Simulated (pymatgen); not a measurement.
# SiO₂: X-ray and neutron lines compared

SiO₂, tetragonal, space group P4̄n2 (No. 118), a = 6.858 Å and c = 7.033 Å (computed by DFT). Both patterns were computed from this one structure by kinematic theory, for X-rays of 0.5143 Å and neutrons of 2.52 Å (nuclear scattering alone). The axis Q = 4π sin θ/λ doesn’t depend on the wavelength, so lines of the same planes stand at the same place.

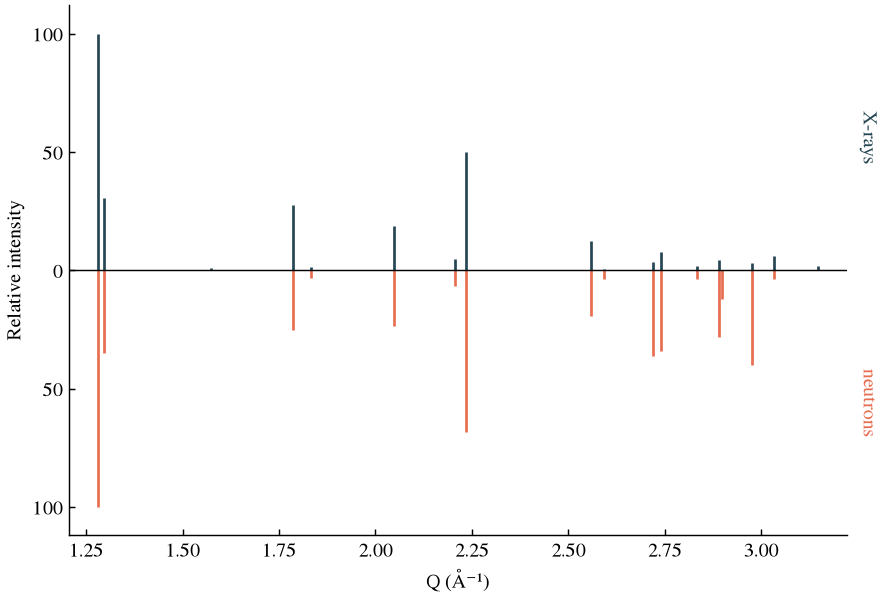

(101), at d = 4.910 Å, is the strongest line with both in the range shown. (113) goes from 3 % with X-rays to 40 % with neutrons. X-rays scatter from electrons, so Si with 14 of them outweighs O with 8, and the atoms' scattering falls off towards high Q. Neutrons scatter from nuclei, without such a fall-off, and with scattering lengths that have nothing to do with the number of electrons: 4.1 fm for Si and 5.8 fm for O. The X-ray pattern was computed with B factors of 1.3 to 1.4 Å², the neutron pattern with the atoms at rest. Both patterns are scaled to their strongest line in the range shown; lines under about 0.5 % are missing. SiO₂ normally takes another structure (P3₁21).

Run times and hardware (pymatgen, SiO2), all on 1 thread of Arm Neoverse N1, shared host:

| run | wall time |
| --- | --- |
| X-ray powder pattern | 2.5 s |
| neutron powder pattern | 2.5 s |
